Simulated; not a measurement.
Molecular dynamics, with input and output: CH$_{5}$FGeO (part 1 of 2)

CH$_{5}$FGeO, computed with RKS BLYP/def2-SVP.

The geometry comes from this level: PBE0-D4/def2-TZVP. Figures and captions count atoms from 1; the log counts them from 0 in places.

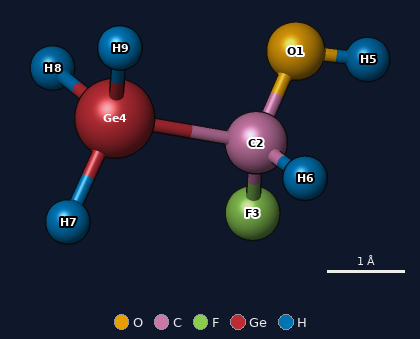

Fig. 1: The starting structure (ball-and-stick view, seen at a tilt; atoms are numbered from 1 in the order of the input). Sticks mark near contacts. Bond lengths as drawn: C–F 1.39 Å, C–Ge 1.99 Å, C–H 1.10 Å, C–O 1.38 Å, Ge–H 1.53 to 1.54 Å and H–O 0.96 Å.

### Input file
```yaml
crystal:
  periodic: [false, false, false]
  atoms:
    - {symbol: O, position_ang: [0.158164, 1.271095, -1.038187]}
    - {symbol: C, position_ang: [0.603936, 0.473417, -0.010641]}
    - {symbol: F, position_ang: [1.799826, -0.144134, -0.369720]}
    - {symbol: Ge, position_ang: [-0.763579, -0.926591, 0.341590]}
    - {symbol: H, position_ang: [0.741485, 2.032456, -1.130811]}
    - {symbol: H, position_ang: [0.840194, 1.055435, 0.889545]}
    - {symbol: H, position_ang: [-0.212795, -1.880458, 1.411063]}
    - {symbol: H, position_ang: [-1.036660, -1.679103, -0.964886]}
    - {symbol: H, position_ang: [-2.042171, -0.248415, 0.854947]}
basis:
  gaussian: {orbitals: def2-SVP}
hamiltonian: {xc: {name: BLYP}}
md: {timestep: 0.5 fs, n_steps: 20, ensemble: nve, temperature: 1500, initial_velocities: maxwell_boltzmann, seed: 525}
```

Machine: 4 threads of Intel Xeon, 15 GiB of memory available, shared host.

Command:
```bash
dft run in.yaml --threads 4 --pin off --events-out ev --progress --plain --max-ram 10444MiB
```

### What the program printed
```
Functional definition: BLYP
  name "BLYP"
  cite "Becke, Phys. Rev. A 38, 3098 (1988) doi:10.1103/PhysRevA.38.3098"
  cite "Lee, Yang & Parr, Phys. Rev. B 37, 785 (1988) doi:10.1103/PhysRevB.37.785"
  parameter beta = 0.0042
  parameter a = 0.04918
  parameter b = 0.132
  parameter c = 0.2533
  parameter d = 0.349
  exchange = b88_x(beta = beta)
  correlation = lyp_c(a = a, b = b, c = c, d = d)
1090 factors; their error is unknown
mean field evaluation 1: about -62383.2663 eV, gradient 5.4e1 eV
mean field evaluation 2: about -62373.6312 eV, gradient 9.1e1 eV
mean field evaluation 4: about -62388.3958 eV, gradient 5.6e0 eV
mean field evaluation 8: about -62388.4451 eV, gradient 1.2e-1 eV
mean field evaluation 16: about -62388.3820 eV, gradient 1.5e-4 eV
mean field -62388.38196829 eV, -2292.7307489706 hartree, gradient 1.4e-5 eV, S^2 0.000000; 0 other end points of the search recorded, 0 dependent functions left out
the calculation of the forces begins
reference -62388.38228134 eV, -2292.7307604750 hartree; 30, 30 occupied and 69, 69 virtual orbitals, 1090 factors
md step     0: t =     0.00 fs  T =  1500.0 K  F+E_penalty+E_count = -62388.38196829 eV  E_kin = 1.357230 eV  conserved = -62387.02473830 eV  (27 SCF iters)
these checks for a lower state are left out or cut short: starts, cluster_reference, orbital_swaps, neighbouring_geometries, increment
1090 factors; their error is unknown
mean field -62388.38403777 eV, -2292.7308250227 hartree, gradient 1.5e-5 eV, S^2 0.000000; 0 other end points of the search recorded, 0 dependent functions left out
[... from here on the field's lines of each further geometry are left out, up to the last ...]
md step     1: t =     0.50 fs  T =  1502.2 K  F+E_penalty+E_count = -62388.38403777 eV  E_kin = 1.359222 eV  conserved = -62387.02481601 eV  (30 SCF iters)
md step     2: t =     1.00 fs  T =  1467.3 K  F+E_penalty+E_count = -62388.35194031 eV  E_kin = 1.327598 eV  conserved = -62387.02434279 eV  (30 SCF iters)
md step     3: t =     1.50 fs  T =  1402.4 K  F+E_penalty+E_count = -62388.29248800 eV  E_kin = 1.268960 eV  conserved = -62387.02352828 eV  (29 SCF iters)
md step     4: t =     2.00 fs  T =  1321.1 K  F+E_penalty+E_count = -62388.21800950 eV  E_kin = 1.195378 eV  conserved = -62387.02263155 eV  (29 SCF iters)
md step     5: t =     2.50 fs  T =  1238.4 K  F+E_penalty+E_count = -62388.14236546 eV  E_kin = 1.120490 eV  conserved = -62387.02187513 eV  (30 SCF iters)
md step     6: t =     3.00 fs  T =  1167.1 K  F+E_penalty+E_count = -62388.07743421 eV  E_kin = 1.056031 eV  conserved = -62387.02140290 eV  (30 SCF iters)
md step     7: t =     3.50 fs  T =  1115.7 K  F+E_penalty+E_count = -62388.03077067 eV  E_kin = 1.009501 eV  conserved = -62387.02126996 eV  (30 SCF iters)
md step     8: t =     4.00 fs  T =  1086.6 K  F+E_penalty+E_count = -62388.00461863 eV  E_kin = 0.983160 eV  conserved = -62387.02145909 eV  (29 SCF iters)
md step     9: t =     4.50 fs  T =  1076.7 K  F+E_penalty+E_count = -62387.99610616 eV  E_kin = 0.974204 eV  conserved = -62387.02190176 eV  (30 SCF iters)
md step    10: t =     5.00 fs  T =  1078.5 K  F+E_penalty+E_count = -62387.99830933 eV  E_kin = 0.975814 eV  conserved = -62387.02249557 eV  (30 SCF iters)
md step    11: t =     5.50 fs  T =  1081.7 K  F+E_penalty+E_count = -62388.00189276 eV  E_kin = 0.978775 eV  conserved = -62387.02311784 eV  (30 SCF iters)
md step    12: t =     6.00 fs  T =  1075.9 K  F+E_penalty+E_count = -62387.99714315 eV  E_kin = 0.973516 eV  conserved = -62387.02362760 eV  (30 SCF iters)
md step    13: t =     6.50 fs  T =  1052.6 K  F+E_penalty+E_count = -62387.97627271 eV  E_kin = 0.952386 eV  conserved = -62387.02388654 eV  (30 SCF iters)
md step    14: t =     7.00 fs  T =  1007.7 K  F+E_penalty+E_count = -62387.93562631 eV  E_kin = 0.911824 eV  conserved = -62387.02380207 eV  (30 SCF iters)
md step    15: t =     7.50 fs  T =   943.5 K  F+E_penalty+E_count = -62387.87710207 eV  E_kin = 0.853730 eV  conserved = -62387.02337214 eV  (30 SCF iters)
md step    16: t =     8.00 fs  T =   868.0 K  F+E_penalty+E_count = -62387.80811046 eV  E_kin = 0.785416 eV  conserved = -62387.02269472 eV  (29 SCF iters)
md step    17: t =     8.50 fs  T =   793.5 K  F+E_penalty+E_count = -62387.73991840 eV  E_kin = 0.717973 eV  conserved = -62387.02194536 eV  (30 SCF iters)
md step    18: t =     9.00 fs  T =   733.1 K  F+E_penalty+E_count = -62387.68467693 eV  E_kin = 0.663302 eV  conserved = -62387.02137536 eV  (29 SCF iters)
md step    19: t =     9.50 fs  T =   696.5 K  F+E_penalty+E_count = -62387.65144238 eV  E_kin = 0.630204 eV  conserved = -62387.02123876 eV  (31 SCF iters)
the calculation of the forces begins
reference -62387.64267219 eV, -2292.7035803399 hartree; 30, 30 occupied and 69, 69 virtual orbitals, 1090 factors
1090 factors; their error is unknown
mean field evaluation 192: about -62387.6424 eV, gradient 3.4e-2 eV
mean field -62387.64236629 eV, -2292.7035690982 hartree, gradient 1.6e-5 eV, S^2 0.000000; 1 other end points of the search recorded, 0 dependent functions left out
the calculation of the forces begins
reference -62387.64267219 eV, -2292.7035803399 hartree; 30, 30 occupied and 69, 69 virtual orbitals, 1090 factors
md step    20: t =    10.00 fs  T =   686.0 K  F+E_penalty+E_count = -62387.64236629 eV  E_kin = 0.620745 eV  conserved = -62387.02162080 eV  (29 SCF iters)
```

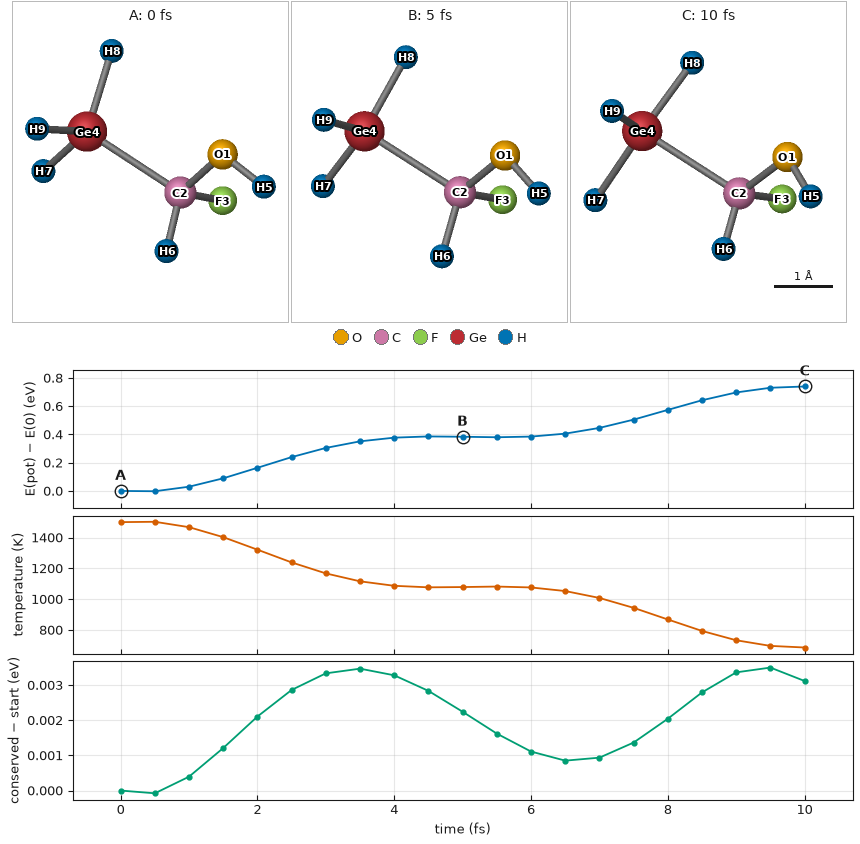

Fig. 2: Frames of the molecular dynamics (ball-and-stick, seen at a tilt) above the curves, on which the letters mark them. The trajectory kept here has 21 frames over 10 fs. The temperature starts at 1500 K, ranges from 686 to 1502 K and averages 911 K over the second half. The potential energy ends 0.740 eV above its first value. The conserved quantity stays within 0.0036 eV. After an unweighted best fit of the last frame on the first, the root-mean-square displacement is 0.27 Å, and H7 has moved furthest (0.45 Å).

```
Total energy: -62387.64267219 eV, -2292.7035803399 hartree
Atom 0 at     0.239337     1.375397    -1.080356 Å, force    -0.441152    -0.082648     0.645085 eV/Å
Atom 1 at     0.585426     0.546032    -0.016675 Å, force     0.130761    -2.356139    -2.852934 eV/Å
Atom 2 at     1.815094    -0.171169    -0.426507 Å, force    -0.844188     0.435181     0.677217 eV/Å
Atom 3 at    -0.785640    -0.966059     0.365151 Å, force     1.504284     1.361034    -0.237112 eV/Å
Atom 4 at     0.557878     2.272879    -0.871510 Å, force     0.147401     0.130168    -0.154046 eV/Å
Atom 5 at     0.822592     1.026938     0.872943 Å, force     0.781164     1.604161     2.161678 eV/Å
Atom 6 at    -0.167229    -1.466542     1.827905 Å, force    -0.802332    -0.107072    -1.386934 eV/Å
Atom 7 at    -0.583642    -1.586685    -1.088214 Å, force    -0.331420    -0.518991     0.893649 eV/Å
Atom 8 at    -2.105556    -0.134071     0.432564 Å, force    -0.144519    -0.465695     0.253397 eV/Å
Dipole moment:    -0.229322     0.277006     0.328361 e Å
```

### Trajectory as extended XYZ (Å, eV, eV/Å), 21 frames, from step=0 to step=20
```
9
Properties=species:S:1:pos:R:3:forces:R:3 step=0 time_fs=0.0 energy=-62388.38197 temperature=1500.0
O     0.1582    1.2711   -1.0382   -0.8835  -0.2046  -0.4429
C     0.6039    0.4734   -0.0106   -0.0743   0.0362  -0.0223
F     1.7998   -0.1441   -0.3697    0.6756  -0.4906  -0.1282
Ge   -0.7636   -0.9266    0.3416   -0.0271   0.0047   0.0089
H     0.7415    2.0325   -1.1308    0.4787   0.6078  -0.0651
H     0.8402    1.0554    0.8895    0.0761   0.3088   0.5902
H    -0.2128   -1.8805    1.4111    0.0818  -0.1985   0.1884
H    -1.0367   -1.6791   -0.9649   -0.0562  -0.1536  -0.2254
H    -2.0422   -0.2484    0.8549   -0.2711   0.0899   0.0963
9
Properties=species:S:1:pos:R:3:forces:R:3 step=1 time_fs=0.5 energy=-62388.38404 temperature=1502.2
O     0.1624    1.2749   -1.0401   -0.5929   0.2355  -0.4580
C     0.6016    0.4769   -0.0132    0.1590   0.2619   0.5343
F     1.8006   -0.1454   -0.3728    0.5667  -0.4321  -0.0788
Ge   -0.7645   -0.9291    0.3430   -0.2091   0.4831  -0.1822
H     0.7380    2.0571   -1.1168    0.1764   0.1829  -0.0172
H     0.8452    1.0613    0.9114   -0.0729  -0.0155  -0.0075
H    -0.2141   -1.8419    1.4188    0.1783  -0.4474   0.4226
H    -1.0098   -1.6645   -0.9736   -0.0895  -0.2419  -0.2507
H    -2.0550   -0.2306    0.8349   -0.1161  -0.0265   0.0374
9
Properties=species:S:1:pos:R:3:forces:R:3 step=2 time_fs=1.0 energy=-62388.35194 temperature=1467.3
O     0.1666    1.2788   -1.0420   -0.3045   0.6992  -0.4527
C     0.5994    0.4804   -0.0156    0.3730   0.4327   1.0133
F     1.8014   -0.1466   -0.3759    0.4564  -0.3711  -0.0277
Ge   -0.7655   -0.9316    0.3445   -0.3986   0.9322  -0.3983
H     0.7349    2.0821   -1.1028   -0.1209  -0.2670   0.0120
H     0.8500    1.0672    0.9332   -0.2028  -0.2843  -0.5324
H    -0.2149   -1.8043    1.4276    0.2739  -0.6777   0.6570
H    -0.9831   -1.6505   -0.9829   -0.1169  -0.3176  -0.2558
H    -2.0682   -0.2129    0.8150    0.0404  -0.1463  -0.0154
9
Properties=species:S:1:pos:R:3:forces:R:3 step=3 time_fs=1.5 energy=-62388.29249 temperature=1402.4
O     0.1708    1.2827   -1.0440   -0.0554   1.1295  -0.4238
C     0.5972    0.4840   -0.0179    0.5601   0.5413   1.3958
F     1.8023   -0.1480   -0.3790    0.3464  -0.3092   0.0241
Ge   -0.7665   -0.9340    0.3459   -0.5780   1.3316  -0.6246
H     0.7315    2.1066   -1.0889   -0.3759  -0.6853   0.0194
H     0.8543    1.0724    0.9537   -0.3082  -0.4895  -0.9650
H    -0.2151   -1.7684    1.4380    0.3587  -0.8739   0.8717
H    -0.9567   -1.6373   -0.9928   -0.1386  -0.3796  -0.2381
H    -2.0812   -0.1955    0.7951    0.1909  -0.2651  -0.0595
9
Properties=species:S:1:pos:R:3:forces:R:3 step=4 time_fs=2.0 energy=-62388.21801 temperature=1321.1
O     0.1749    1.2868   -1.0461    0.1343   1.4879  -0.3734
C     0.5951    0.4877   -0.0198    0.7173   0.5913   1.6808
F     1.8033   -0.1493   -0.3821    0.2387  -0.2476   0.0755
Ge   -0.7675   -0.9364    0.3473   -0.7297   1.6643  -0.8410
H     0.7273    2.1294   -1.0748   -0.5686  -1.0337   0.0071
H     0.8578    1.0764    0.9719   -0.3879  -0.6332  -1.3032
H    -0.2144   -1.7346    1.4505    0.4221  -1.0222   1.0445
H    -0.9306   -1.6250   -1.0033   -0.1557  -0.4278  -0.1970
H    -2.0938   -0.1787    0.7750    0.3295  -0.3789  -0.0934
9
Properties=species:S:1:pos:R:3:forces:R:3 step=5 time_fs=2.5 energy=-62388.14236 temperature=1238.4
O     0.1791    1.2912   -1.0482    0.2577   1.7520  -0.3063
C     0.5931    0.4916   -0.0214    0.8447   0.5902   1.8756
F     1.8043   -0.1507   -0.3852    0.1347  -0.1875   0.1256
Ge   -0.7685   -0.9388    0.3486   -0.8386   1.9188  -1.0262
H     0.7216    2.1497   -1.0608   -0.6920  -1.2903  -0.0197
H     0.8605    1.0789    0.9870   -0.4432  -0.7222  -1.5533
H    -0.2128   -1.7032    1.4654    0.4543  -1.1130   1.1544
H    -0.9049   -1.6137   -1.0143   -0.1694  -0.4633  -0.1336
H    -2.1056   -0.1628    0.7547    0.4518  -0.4848  -0.1165
```

The run behind this (9 atoms in its input) took 9.5 s (wall time) on 4 threads of Intel Xeon 6975P-C. The machine was shared, and the program was a development build.
